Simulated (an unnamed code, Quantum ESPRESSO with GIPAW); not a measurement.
**Al2Si2O5(OH)4: NMR parameters from first principles**

Aim: the magnetic shielding tensor of every site in Al2Si2O5(OH)4 and the field gradients at its nuclei.

Main program and level: Quantum ESPRESSO with GIPAW 8.0dev (patched build); DFT, PBEsol, plane-wave PAW (pslibrary 1.0.0 recipes), scalar-relativistic, GIPAW; a patched development version of the program.

## 1. Starting point

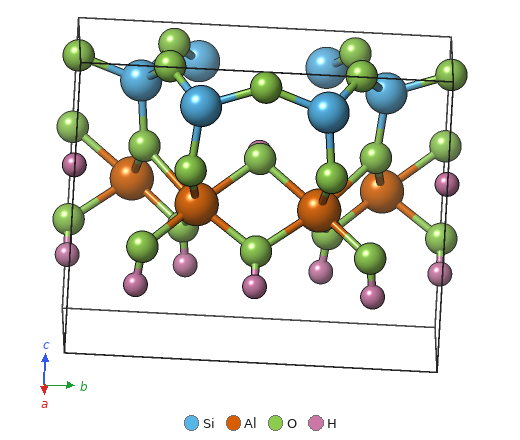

The starting structure, seen slightly off an axis (silicon blue, aluminium orange, oxygen green, hydrogen pink). This picture shows the conventional cell, with its axes. Bonds to atoms that aren't drawn are left out. Some periodic images of atoms are drawn too.

The cell is a computed entry of the Materials Project; it need not be the form that is stable at ambient conditions.

This structure had its atoms relaxed beforehand (DFT, PBEsol, plane-wave PAW (pslibrary 1.0.0 recipes), Quantum ESPRESSO with GIPAW), starting from the database entry, since shieldings follow bond lengths closely.

## 2. Self-consistent run

First the ground state. The response equations take the occupied wavefunctions as exact, so conv_thr is set much tighter than for an energy. No empty states are asked for: the response is solved without them. The mesh has a spacing of 0.35 Å⁻¹ at most. The PAW files were made with ld1.x from the pslibrary 1.0.0 recipes, with GIPAW reconstruction switched on.

scf.in

```
&control
  calculation = 'scf'
  prefix = 'x'
  outdir = './tmp/'
  pseudo_dir = './'
/
&system
  ibrav = 0
  nat = 17
  ntyp = 4
  ecutwfc = 55
  ecutrho = 330
  nbnd = 36
/
&electrons
  conv_thr = 1.0d-10
  mixing_beta = 0.7
  electron_maxstep = 100
/
ATOMIC_SPECIES
  Si 28.085 Si.pbesol-n-kjpaw_psl.1.0.0-gipaw.UPF
  Al 26.982 Al.pbesol-n-kjpaw_psl.1.0.0-gipaw.UPF
  O 15.999 O.pbesol-n-kjpaw_psl.1.0.0-gipaw.UPF
  H 1.008 H.pbesol-kjpaw_psl.1.0.0-gipaw.UPF
CELL_PARAMETERS angstrom
  2.62402300 -4.50957900 0.00000000
  2.62402300 4.50957900 0.00000000
  -0.22906100 0.00000000 7.13383300
ATOMIC_POSITIONS crystal
  Si 0.32243074 0.66431188 0.87105269
  Si 0.66431188 0.32243074 0.87105269
  Al 0.34158472 0.01284797 0.48495798
  Al 0.01284797 0.34158472 0.48495798
  O 0.28405161 0.28405161 0.34935979
  O 0.66991202 0.05870135 0.35764184
  O 0.05870135 0.66991202 0.35764184
  O 0.06010804 0.06010804 0.63339049
  O 0.67472451 0.29572641 0.64616721
  O 0.29572641 0.67472451 0.64616721
  O 0.48964262 0.48964262 0.94546122
  O 0.51160050 0.99713996 0.96570864
  O 0.99713996 0.51160050 0.96570864
  H 0.65658470 0.02049711 0.22232047
  H 0.02049711 0.65658470 0.22232047
  H 0.39991365 0.39991365 0.24587776
  H 0.87352222 0.87352222 0.62781411
K_POINTS automatic
  4 4 3 0 0 0
```

Started as:

```sh
$ mpirun -np 4 pw.x -nk 4 -in scf.in > scf.out
```

Output:

```text
using ibrav=0 with symmetry is DISCOURAGED, use correct ibrav instead

     bravais-lattice index     =            0
     lattice parameter (alat)  =       9.8596  a.u.
     unit-cell volume          =    1139.3395 (a.u.)^3
     number of atoms/cell      =           17
     number of atomic types    =            4
     number of electrons       =        72.00
     number of Kohn-Sham states=           36
     kinetic-energy cutoff     =      55.0000  Ry
     charge density cutoff     =     330.0000  Ry
     scf convergence threshold =      1.0E-10
     mixing beta               =       0.7000
     number of iterations used =            8  plain     mixing
     Exchange-correlation= SLA-PW-PSX-PSC
                           (   1   4  10   8   0   0   0)
[...]
Si                4.00    28.08500     Si( 1.00)
     Al                3.00    26.98200     Al( 1.00)
     O                 6.00    15.99900     O ( 1.00)
     H                 1.00     1.00800     H ( 1.00)

      2 Sym. Ops. (no inversion) found
[...]
number of k points=    17
[...]
Dense  grid:   115399 G-vectors     FFT dimensions: (  60,  60,  80)

     Smooth grid:    62827 G-vectors     FFT dimensions: (  48,  48,  64)

     Check: negative core charge=   -0.000003

     Initial potential from superposition of free atoms

     starting charge      71.9945, renormalised to      72.0000
     Starting wfcs are   56 randomized atomic wfcs

     Self-consistent Calculation

     iteration #  1     ecut=    55.00 Ry     beta= 0.70
     Davidson diagonalization with overlap
     ethr =  1.00E-02,  avg # of iterations =  2.0

     total energy              =    -542.30076561 Ry
     estimated scf accuracy    <       3.96167388 Ry

     iteration #  2     ecut=    55.00 Ry     beta= 0.70
     Davidson diagonalization with overlap
     ethr =  5.50E-03,  avg # of iterations =  6.3

     total energy              =    -544.68060148 Ry
     estimated scf accuracy    <       0.95417114 Ry

     iteration #  3     ecut=    55.00 Ry     beta= 0.70
     Davidson diagonalization with overlap
     ethr =  1.33E-03,  avg # of iterations =  4.1

     total energy              =    -544.67756998 Ry
     estimated scf accuracy    <       0.41087475 Ry

[...]
total energy              =    -544.92231713 Ry
[...]
iteration # 22     ecut=    55.00 Ry     beta= 0.70
     Davidson diagonalization with overlap
     ethr =  1.05E-12,  avg # of iterations =  2.0

     total energy              =    -544.92231713 Ry
     estimated scf accuracy    <          4.2E-10 Ry

     iteration # 23     ecut=    55.00 Ry     beta= 0.70
     Davidson diagonalization with overlap
     ethr =  5.82E-13,  avg # of iterations =  5.2

     End of self-consistent calculation
     [one-electron energies left out]

!    total energy              =    -544.92231713 Ry
     total all-electron energy =     -3483.803026 Ry
     estimated scf accuracy    <          2.3E-11 Ry

     The total energy is the sum of the following terms:
     one-electron contribution =    -152.73925692 Ry
     hartree contribution      =     116.96739926 Ry
     xc contribution           =     -87.78266226 Ry
     ewald contribution        =    -202.35062095 Ry
     one-center paw contrib.   =    -219.01717626 Ry

     convergence has been achieved in  23 iterations
[...]
JOB DONE.
```

It took 2.8 min on 4 MPI ranks of Arm Neoverse V1, shared host; peak memory 1.1 GiB.

It converged in 23 cycles to an estimated accuracy of 2e-11 Ry, on 17 irreducible k-points.

## 3. Magnetic response

The job finds the current that a weak uniform field induces (applied as a long wave, q_gipaw) and the field that this current makes at each nucleus. On atoms with p or d valence electrons much of the paramagnetic part arises close to the nucleus, where the PAW partial waves rebuild the true states. pawproj makes the reconstruction use the PAW data sets' own projectors.

nmr.in

```
&inputgipaw
  job = 'nmr'
  prefix = 'x'
  tmp_dir = './tmp/'
  restart_mode = 'from_scratch'
  verbosity = 'low'
  q_gipaw = 0.01
  spline_ps = .true.
  conv_threshold = 1.0d-11
  use_nmr_macroscopic_shape = .false.
  pawproj(1) = .true.
  pawproj(2) = .true.
  pawproj(3) = .true.
  pawproj(4) = .true.
/
```

Started as:

```sh
$ mpirun -np 4 gipaw.x -in nmr.in > nmr.out
```

Output:

```text
[banner, memory and clock lines left out]
[a note of our patched build left out]

     Parallelizing q-star over 1 images

     IMPORTANT: XC functional enforced from input :
     Exchange-correlation= PBESOL
                           (   1   4  10   8   0   0   0)
     Any further DFT definition will be discarded
     Please, verify this is what you really want

     Check: negative core charge=   -0.000003
[...]
projs nearly linearly dependent: l=0  n1,n2= 1, 2  s=  0.99970544
[...]
alpha_pv=     39.7868 eV

     spline_ps is .false., expect some extrapolation errors

     q-space interpolation up to    66.00 Rydberg

     GIPAW job: nmr
     NMR macroscopic correction: no
[...]
Computing the magnetic susceptibility     isolve=0    ethr=  0.1000E-10
     Starting from scratch
     k-point #    1 of    17      pool #  1    cpu time:       1.9
[...]
End of magnetic susceptibility calculation

     f-sum rule (1st term):
           -67.6508         -0.0000          0.0086
            -0.0000        -67.6031          0.0000
             0.0093         -0.0000        -67.6635

     f-sum rule (2nd term):
            -1.5033         -0.0000         -0.0086
             0.0000         -1.5515         -0.0000
            -0.0093          0.0000         -1.4878

     f-sum rule (should be   -69.1471):
           -69.1540         -0.0000         -0.0000
            -0.0000        -69.1546          0.0000
            -0.0000         -0.0000        -69.1513

[... susceptibilities left out ...]
     Contributions to the NMR chemical shifts: -------------------------------

     Macroscopic shape contribution in ppm:                    0.00
             0.0000          0.0000          0.0000
             0.0000          0.0000          0.0000
             0.0000          0.0000          0.0000

     Core contribution in ppm:

     Atom  1  Si  pos: (  0.458023  0.295497  1.190992)  core sigma:         836.91
     Atom  2  Si  pos: (  0.458023 -0.295497  1.190992)  core sigma:         836.91
     Atom  3  Al  pos: (  0.156964 -0.284136  0.663084)  core sigma:         765.91
     Atom  4  Al  pos: (  0.156964  0.284136  0.663084)  core sigma:         765.91
     Atom  5  O   pos: (  0.270379 -0.000000  0.477680)  core sigma:         270.50
     Atom  6  O   pos: (  0.350741 -0.528285  0.489004)  core sigma:         270.50
     Atom  7  O   pos: (  0.350741  0.528285  0.489004)  core sigma:         270.50
     Atom  8  O   pos: (  0.032653  0.000000  0.866036)  core sigma:         270.50
     Atom  9  O   pos: (  0.459702 -0.327578  0.883506)  core sigma:         270.50
     Atom 10  O   pos: (  0.459702  0.327578  0.883506)  core sigma:         270.50
     Atom 11  O   pos: (  0.451005  0.000000  1.292731)  core sigma:         270.50
     Atom 12  O   pos: (  0.716396  0.419664  1.320416)  core sigma:         270.50
     Atom 13  O   pos: (  0.716396 -0.419664  1.320416)  core sigma:         270.50
     Atom 14  H   pos: (  0.330766 -0.549787  0.303979)  core sigma:           0.00
     Atom 15  H   pos: (  0.330766  0.549787  0.303979)  core sigma:           0.00
     Atom 16  H   pos: (  0.391464 -0.000000  0.336189)  core sigma:           0.00
     Atom 17  H   pos: (  0.851082 -0.000000  0.858412)  core sigma:           0.00

     Bare contribution in ppm:

     Atom  1  Si  pos: (  0.458023  0.295497  1.190992)  bare sigma:         -28.46
[...]
Atom  2  Si  pos: (  0.458023 -0.295497  1.190992)  bare sigma:         -28.46
[...]
Atom  3  Al  pos: (  0.156964 -0.284136  0.663084)  bare sigma:         -18.40
[...]
Atom  4  Al  pos: (  0.156964  0.284136  0.663084)  bare sigma:         -18.40
[...]
Atom  5  O   pos: (  0.270379 -0.000000  0.477680)  bare sigma:          63.39
[...]
Atom  6  O   pos: (  0.350741 -0.528285  0.489004)  bare sigma:          62.11
[...]
Atom  7  O   pos: (  0.350741  0.528285  0.489004)  bare sigma:          62.11
[...]
Atom  8  O   pos: (  0.032653  0.000000  0.866036)  bare sigma:          58.45
[...]
Atom  9  O   pos: (  0.459702 -0.327578  0.883506)  bare sigma:          48.64
[...]
Atom 10  O   pos: (  0.459702  0.327578  0.883506)  bare sigma:          48.64
[...]
Atom 11  O   pos: (  0.451005  0.000000  1.292731)  bare sigma:          54.06
[...]
Atom 12  O   pos: (  0.716396  0.419664  1.320416)  bare sigma:          52.83
[...]
Atom 13  O   pos: (  0.716396 -0.419664  1.320416)  bare sigma:          52.83
[...]
Atom 14  H   pos: (  0.330766 -0.549787  0.303979)  bare sigma:          16.81
[...]
Atom 15  H   pos: (  0.330766  0.549787  0.303979)  bare sigma:          16.81
[...]
Atom 16  H   pos: (  0.391464 -0.000000  0.336189)  bare sigma:          17.92
[...]
Atom 17  H   pos: (  0.851082 -0.000000  0.858412)  bare sigma:          18.81
[...]
Diamagnetic contribution in ppm:

[...]
Atom 17  H   pos: (  0.851082 -0.000000  0.858412)  para_oo sigma:           0.00
[...]
Paramagnetic US L_R Q_R contribution in ppm:

     Atom  1  Si  pos: (  0.458023  0.295497  1.190992)  para_lq sigma:           1.23
[...]
Atom  2  Si  pos: (  0.458023 -0.295497  1.190992)  para_lq sigma:           1.23
[...]
Atom  3  Al  pos: (  0.156964 -0.284136  0.663084)  para_lq sigma:          -0.08
[...]
Atom  4  Al  pos: (  0.156964  0.284136  0.663084)  para_lq sigma:          -0.08
[...]
Atom  5  O   pos: (  0.270379 -0.000000  0.477680)  para_lq sigma:        -203.84
[...]
Atom  6  O   pos: (  0.350741 -0.528285  0.489004)  para_lq sigma:        -203.38
[...]
Atom  7  O   pos: (  0.350741  0.528285  0.489004)  para_lq sigma:        -203.38
[...]
Atom  8  O   pos: (  0.032653  0.000000  0.866036)  para_lq sigma:        -205.40
[...]
Atom  9  O   pos: (  0.459702 -0.327578  0.883506)  para_lq sigma:        -205.61
[...]
Atom 10  O   pos: (  0.459702  0.327578  0.883506)  para_lq sigma:        -205.61
[...]
Atom 11  O   pos: (  0.451005  0.000000  1.292731)  para_lq sigma:        -203.57
[...]
Atom 12  O   pos: (  0.716396  0.419664  1.320416)  para_lq sigma:        -203.53
[...]
Atom 13  O   pos: (  0.716396 -0.419664  1.320416)  para_lq sigma:        -203.53
[...]
Atom 14  H   pos: (  0.330766 -0.549787  0.303979)  para_lq sigma:           0.00
[...]
Atom 15  H   pos: (  0.330766  0.549787  0.303979)  para_lq sigma:           0.00
[...]
Atom 16  H   pos: (  0.391464 -0.000000  0.336189)  para_lq sigma:           0.00
[...]
Atom 17  H   pos: (  0.851082 -0.000000  0.858412)  para_lq sigma:           0.00
[...]
Total NMR chemical shifts in ppm: ---------------------------------------
     (adopting the Simpson convention for anisotropy and asymmetry)-----------

     Atom  1  Si  pos: (  0.458023  0.295497  1.190992)  Total sigma:         409.84
           395.3522         -3.7658          3.2987
             1.6093        403.2690         -6.2810
            -1.4663         -1.9581        430.8899

     Si      1    anisotropy:     32.53    eta:    0.3496
[...]
Atom  2  Si  pos: (  0.458023 -0.295497  1.190992)  Total sigma:         409.84
[... its tensor is left out ...]
     Atom  3  Al  pos: (  0.156964 -0.284136  0.663084)  Total sigma:         537.34
           540.7572         -2.5842          1.1143
            -3.6929        545.6205          4.8708
             1.8920          2.2248        525.6536

     Al      3    anisotropy:    -18.84    eta:    0.6115
[...]
Atom  4  Al  pos: (  0.156964  0.284136  0.663084)  Total sigma:         537.34
[... its tensor is left out ...]
     Atom  5  O   pos: (  0.270379 -0.000000  0.477680)  Total sigma:         225.88
           213.6520         -0.0000        -29.0376
             0.0000        233.9898          0.0000
           -27.6866         -0.0000        230.0104

     O       5    anisotropy:    -50.36    eta:    0.5171
[...]
Atom  6  O   pos: (  0.350741 -0.528285  0.489004)  Total sigma:         220.89
           223.1353        -12.9704         13.3734
           -11.2404        207.7253         12.9495
            10.8769          8.6101        231.8012

     O       6    anisotropy:    -39.36    eta:    0.4944
[...]
Atom  7  O   pos: (  0.350741  0.528285  0.489004)  Total sigma:         220.89
[... its tensor is left out ...]
     Atom  8  O   pos: (  0.032653  0.000000  0.866036)  Total sigma:         208.96
           203.0296          0.0000        -13.1815
            -0.0000        227.2490          0.0000
           -17.8675          0.0000        196.6062

     O       8    anisotropy:    -37.50    eta:    0.4632
[...]
Atom  9  O   pos: (  0.459702 -0.327578  0.883506)  Total sigma:         174.39
           161.8596         -4.8614          4.1475
            -1.0702        165.3411         12.8293
             4.7459         14.7043        195.9753

     O       9    anisotropy:     40.66    eta:    0.3259
[...]
Atom 10  O   pos: (  0.459702  0.327578  0.883506)  Total sigma:         174.39
[... its tensor is left out ...]
     Atom 11  O   pos: (  0.451005  0.000000  1.292731)  Total sigma:         191.96
           165.3866          0.0000         -1.2776
            -0.0000        237.7429         -0.0000
            -1.9124          0.0000        172.7490

     O      11    anisotropy:     68.68    eta:    0.1753
[...]
Atom 12  O   pos: (  0.716396  0.419664  1.320416)  Total sigma:         187.45
           204.4470         22.9649         -0.9722
            24.5569        178.8588         -1.9866
            -1.7184         -2.1954        179.0453

     O      12    anisotropy:     46.97    eta:    0.4606
[...]
Atom 13  O   pos: (  0.716396 -0.419664  1.320416)  Total sigma:         187.45
[... its tensor is left out ...]
     Atom 14  H   pos: (  0.330766 -0.549787  0.303979)  Total sigma:          17.80
            10.9237         -0.1778          3.5717
            -0.0941          9.4012          0.8661
             3.4649          0.8164         33.0816

     H      14    anisotropy:     23.78    eta:    0.0715
[...]
Atom 15  H   pos: (  0.330766  0.549787  0.303979)  Total sigma:          17.80
[... its tensor is left out ...]
     Atom 16  H   pos: (  0.391464 -0.000000  0.336189)  Total sigma:          18.93
            17.8228         -0.0000        -10.0333
             0.0000         13.0633         -0.0000
            -9.7005          0.0000         25.8963

     H      16    anisotropy:     20.39    eta:    0.1372
[...]
Atom 17  H   pos: (  0.851082 -0.000000  0.858412)  Total sigma:          19.81
            29.7264          0.0000         -0.8419
            -0.0000         16.9453          0.0000
            -1.2344          0.0000         12.7690

     H      17    anisotropy:     14.96    eta:    0.4250
[...]
```

Elapsed: 17 min, on 4 MPI ranks; peak memory 0.57 GiB.

The f-sum rule is met to 0.0075 of 69.1 (0.01 %). Converged shieldings require that this miss be small, but a small miss does not prove them.

From the symmetric part of each tensor, with principal values σ11 ≤ σ22 ≤ σ33: σ_iso is their mean, the span is σ33 − σ11 and the skew 3(σ_iso − σ22)/span. (gipaw.x prints an anisotropy in another convention.)

```
site  atom no.  atoms in cell  σ_iso (ppm)  span (ppm)   skew
  Si         1              2        409.8        36.3   0.58
  Al         3              2        537.3        22.7  -0.32
O(1)         5              1        225.9        59.0  -0.41
O(2)         6              2        220.9        45.8  -0.43
O(3)         8              1        209.0        43.3  -0.47
O(4)         9              2        174.4        45.1   0.61
O(5)        11              1        192.0        72.7   0.78
O(6)        12              2        187.5        54.2   0.47
H(1)        14              2        17.80       24.34   0.91
H(2)        16              1        18.93       21.32   0.83
H(3)        17              1        19.81       17.08   0.50
```

The macroscopic shape term is switched off. For a spherical sample the valence susceptibility of this run would add about 8 ppm to every site, a rough estimate, since the susceptibility converges slowly and lacks part of the PAW terms. Differences within the crystal don't depend on it, but shieldings of different compounds can't be compared to better than a few ppm without it.

In this run the largest span is that of O(5) (site symmetry m), with principal values 165.1, 173.1 and 237.7 ppm. On O(1) the most shielded direction lies 4° off its short bond to H.

(Continued in part 2 of 2.)

[Banner, clock, file and message-heading lines were taken out of the pw.x and gipaw.x logs.]

[Logs are printed without paths, hosts, clocks, repeated set-up lines and the standing remarks that a program may print on its own settings, such as how far it seeks lower states.]

[Hosts, paths, dates, database ids (printed as entryN), source tags and the programs' standing remarks are cut or masked in the printed files.]

[Where no reference line passes its bar on scatter, no shift is given, so a measured shift of this compound may stand uncompared.]
